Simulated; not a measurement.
# CH2Al+ (triplet): wave-function methods side by side, cc-pVDZ, part 2 of 2

Gaussian basis; cc-pVDZ, core rule «outside noble gas», up to 6 orbitals frozen. The steps go on from the part before.

### Step 12. CASSCF and MRCISD+Q(relaxed), 8 electrons in 10 orbitals

in.yaml reads:

```yaml
crystal:
  periodic: [false, false, false]
  atoms:
    - {symbol: Al, position_ang: [0.000000, -0.074388, 0.613390]}
    - {symbol: C, position_ang: [0.000000, 0.010117, -1.308029]}
    - {symbol: H, position_ang: [0.000000, 1.321704, 1.420502]}
    - {symbol: H, position_ang: [0.000000, 0.549036, -2.253748]}
basis:
  gaussian: {orbitals: cc-pVDZ}
total_charge: 1
magnetization: {spin_polarized: false, initial_magnetization: 2}
correlation: {method: fic_mrcisd_q_relaxed, electrons: outside_noble_gas, active_space: {window: {electrons: 8, orbitals: 10}, shells: [{species: Al, l: s, shell: 3}, {species: Al, l: p, shell: 3}, {species: C, l: s, shell: 2}, {species: C, l: p, shell: 2}, {species: H, l: s, shell: 1}]}}
```

Command:

```
$ dft run in.yaml --threads 2 --pin off --events-out ev --progress --plain --max-ram 24576MiB --backend cuda --devices 0, --max-vram 18GiB
```

Log, cut to the lines that bear on the results:

```text
Functional definition: HF
  name "HF"
  cite "Fock, Z. Phys. 61, 126 (1930) doi:10.1007/BF01340294"
  parent pbe
[...]
773 factors; integrals over basis functions are off by at most 2.3e-7 eV
[...]
mean field -7633.91189611 eV, -280.5410877305 hartree, gradient 9.4e-6 eV, S^2 2.000000; 6 other end points of the search recorded, 0 dependent functions left out
reference -7633.91189611 eV, -280.5410877305 hartree; 11, 9 occupied and 31, 33 virtual orbitals, 773 factors
state -7636.39415861 eV, -280.6323091951 hartree
contracted CI cycle   1: correlation 0.00000000 eV, 0.0000000000 hartree, residual 1.20e1 eV
contracted CI cycle   2: correlation -2.06254703 eV, -0.0757972054 hartree, residual 2.44e0 eV
contracted CI cycle   3: correlation -2.15299143 eV, -0.0791209756 hartree, residual 8.22e-1 eV
contracted CI cycle   4: correlation -2.16447990 eV, -0.0795431691 hartree, residual 3.78e-1 eV
[...]
contracted CI cycle   7: correlation -2.16793088 eV, -0.0796699903 hartree, residual 6.73e-2 eV
contracted CI cycle   8: correlation -2.16801733 eV, -0.0796731673 hartree, residual 4.20e-2 eV
contracted CI cycle   9: correlation -2.16804964 eV, -0.0796743547 hartree, residual 2.49e-2 eV
contracted CI cycle  10: correlation -2.16806064 eV, -0.0796747590 hartree, residual 1.46e-2 eV
contracted CI cycle  11: correlation -2.16806475 eV, -0.0796749101 hartree, residual 8.94e-3 eV
contracted CI cycle  12: correlation -2.16806642 eV, -0.0796749715 hartree, residual 6.00e-3 eV
contracted CI cycle  13: correlation -2.16806715 eV, -0.0796749984 hartree, residual 3.92e-3 eV
contracted CI cycle  14: correlation -2.16806744 eV, -0.0796750088 hartree, residual 2.22e-3 eV
contracted CI cycle  15: correlation -2.16806753 eV, -0.0796750120 hartree, residual 1.21e-3 eV
state -7636.39415861 eV, -280.6323091951 hartree; corrected -7638.64876547 eV, -280.7151644690 hartree
Total energy: -7638.64876547 eV, -280.7151644690 hartree
Checks for a lower state left out: starts, orbital_swaps
```

Wall time 27 s (1 × H100 (card shared with other runs) with 2 threads of AMD EPYC 7R13, shared host); peak host memory 0.86 GiB.

From the report: 21,952 determinants; active occupations 1.97, 1.97, 1.94, 0.99, 0.99, 0.07, 0.03, 0.02, 0.02, 0.01.

### Step 13. CASSCF and NEVPT2, 8 electrons in 10 orbitals

in.yaml reads:

```yaml
crystal:
  periodic: [false, false, false]
  atoms:
    - {symbol: Al, position_ang: [0.000000, -0.074388, 0.613390]}
    - {symbol: C, position_ang: [0.000000, 0.010117, -1.308029]}
    - {symbol: H, position_ang: [0.000000, 1.321704, 1.420502]}
    - {symbol: H, position_ang: [0.000000, 0.549036, -2.253748]}
basis:
  gaussian: {orbitals: cc-pVDZ}
total_charge: 1
magnetization: {spin_polarized: false, initial_magnetization: 2}
correlation: {method: sc_nevpt2, electrons: outside_noble_gas, active_space: {window: {electrons: 8, orbitals: 10}, shells: [{species: Al, l: s, shell: 3}, {species: Al, l: p, shell: 3}, {species: C, l: s, shell: 2}, {species: C, l: p, shell: 2}, {species: H, l: s, shell: 1}]}}
```

Command:

```
$ dft run in.yaml --threads 1 --pin off --events-out ev --progress --plain --max-ram 4096MiB --backend cpu
```

Log:

```text
Functional definition: HF
  name "HF"
  cite "Fock, Z. Phys. 61, 126 (1930) doi:10.1007/BF01340294"
  parent pbe
  exchange = exact_x
  correlation = 0
773 factors; integrals over basis functions are off by at most 2.3e-7 eV
mean field evaluation 1: about -7631.3473 eV, gradient 2.3e1 eV
mean field evaluation 2: about -7631.3491 eV, gradient 2.3e1 eV
mean field evaluation 4: about -7633.5227 eV, gradient 7.0e0 eV
mean field evaluation 8: about -7633.9100 eV, gradient 2.6e-1 eV
mean field evaluation 16: about -7633.0834 eV, gradient 2.4e0 eV
mean field evaluation 32: about -7632.8326 eV, gradient 2.0e0 eV
mean field -7633.91189611 eV, -280.5410877305 hartree, gradient 9.4e-6 eV, S^2 2.000000; 6 other end points of the search recorded, 0 dependent functions left out
reference -7633.91189611 eV, -280.5410877305 hartree; 11, 9 occupied and 31, 33 virtual orbitals, 773 factors
state -7636.39415861 eV, -280.6323091951 hartree
state -7636.39415861 eV, -280.6323091951 hartree; corrected -7638.05474296 eV, -280.6933345442 hartree
Total energy: -7638.05474296 eV, -280.6933345442 hartree
Checks for a lower state left out: starts, orbital_swaps
```

It took 3.6 s on 1 thread of AMD EPYC 7R13, shared host.

From the report: 21,952 determinants; active occupations 1.97, 1.97, 1.94, 0.99, 0.99, 0.07, 0.03, 0.02, 0.02, 0.01.

### Step 14. Natural occupations

Natural occupations of the CASSCF valence state about the gap (report; correlated orbitals 1 to 10): 1.972, 1.966, 1.936, 0.989, 0.988, 0.071, 0.029, 0.021, 0.015, 0.013. The count of effectively unpaired electrons, Σ n²(2 − n)², is 2.05; a single determinant of this spin has 2.

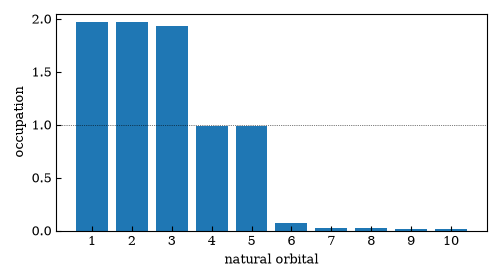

Natural occupations of the CASSCF valence state.

### Step 15. The ladder

The yardstick is UCCSDTQ, where the cluster series has nearly closed. Rows without a time come out of other runs: HF, MP2 and CCSD of CCSD(T), CCSDT of CCSDT(Q), CASSCF and MRCISD of the multireference runs. The times of RCCSD(T), UCCSD(T) include forces.

Differences are taken before rounding.

| method | energy from the lowest RHF (meV) | from UCCSDTQ (meV) | time |
| --- | --- | --- | --- |
| RHF | 0.0 | +4725.9 |  |
| UHF | -236.8 | +4489.1 |  |
| RMP2 | -3715.9 | +1009.9 |  |
| UMP2 | -3714.0 | +1011.8 |  |
| CISD | -4317.2 | +408.7 | 1.1 s |
| RCCSD | -4569.9 | +156.0 |  |
| UCCSD | -4574.1 | +151.8 |  |
| RCCSD(T) | -4686.2 | +39.6 | 2.5 s |
| UCCSD(T) | -4685.5 | +40.4 | 3 s |
| BCCD(T) | -4684.3 | +41.5 | 2 s |
| RCCSDT | -4717.0 | +8.8 |  |
| UCCSDT | -4718.1 | +7.8 |  |
| RCCSDT(Q) | -4724.2 | +1.6 | 11 s |
| UCCSDT(Q) | -4726.3 | -0.4 | 12 s |
| RCCSDTQ | -4724.9 | +0.9 | 67 s (GPU) |
| UCCSDTQ | -4725.9 | 0 | 93 s (GPU) |
| CASSCF valence | -2482.3 | +2243.5 |  |
| NEVPT2 valence | -4142.9 | +583.0 | 3.6 s |
| MRCISD valence | -4625.1 | +100.8 |  |
| MRCISD+Q valence | -4707.8 | +18.1 | 14 s (GPU) |
| MRCISD+Q(relaxed) valence | -4736.9 | -11.1 | 27 s (GPU) |

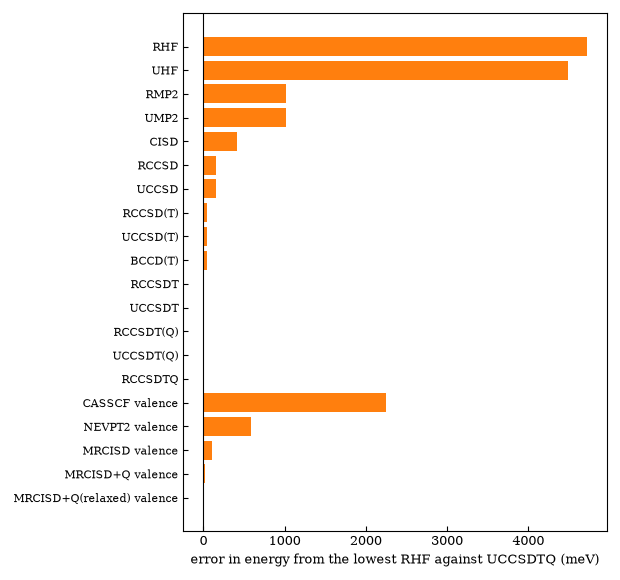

How far each level lands from UCCSDTQ.

Some runs used a GPU and others CPU threads alone; cost is compared among the CPU runs only.

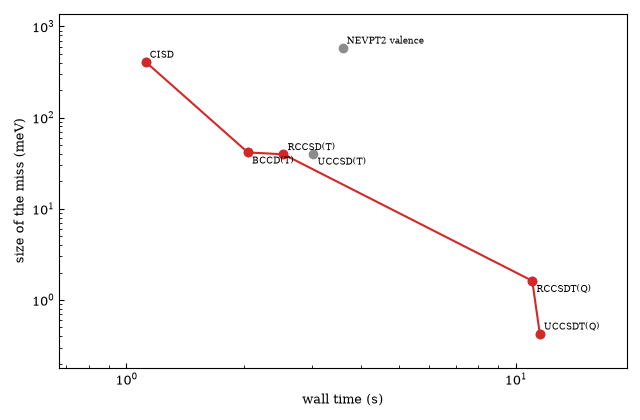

Accuracy for the time spent; red marks the levels that beat every quicker one drawn. Times are from a shared host.

### Step 16. What came out

This closing draws on all 2 parts.

```
                              quantity                                                                                                                    value
          UCCSDTQ below the RHF energy                                                                                                               -4.7259 eV
                     RMP2 from UCCSDTQ                                                                                                              +1009.9 meV
                     UMP2 from UCCSDTQ                                                                                                              +1011.8 meV
                    RCCSD from UCCSDTQ                                                                                                               +156.0 meV
                 RCCSD(T) from UCCSDTQ                                                                                                                +39.6 meV
                 UCCSD(T) from UCCSDTQ                                                                                                                +40.4 meV
                RCCSDT(Q) from UCCSDTQ                                                                                                                 +1.6 meV
                UCCSDT(Q) from UCCSDTQ                                                                                                                 -0.4 meV
           NEVPT2 valence from UCCSDTQ                                                                                                               +583.0 meV
         MRCISD+Q valence from UCCSDTQ                                                                                                                +18.1 meV
MRCISD+Q(relaxed) valence from UCCSDTQ                                                                                                                -11.1 meV
     levels within 1 kcal/mol (43 meV)  RCCSD(T), UCCSD(T), BCCD(T), RCCSDT, UCCSDT, RCCSDT(Q), UCCSDT(Q), RCCSDTQ, MRCISD+Q valence, MRCISD+Q(relaxed) valence
                         T1 diagnostic                                                                                                                    0.038
        effectively unpaired electrons                                                                                                                     2.05
```

In words: RCCSD(T) misses by +39.6 meV, 0.8 % of the correlation energy. One determinant dominates. Of the multireference levels listed MRCISD+Q(relaxed) valence comes nearest in total energy (-11.1 meV), which doesn't show that its space is the better one. These misses are within one basis, not against nature; the frozen cores of restricted and unrestricted runs differ, which can shift their rows.

UCCSDT(Q) reaches 0.4 meV from the reference in 12 s; the quickest level in the cost chart, CISD, takes 1.1 s and misses by 408.7 meV.
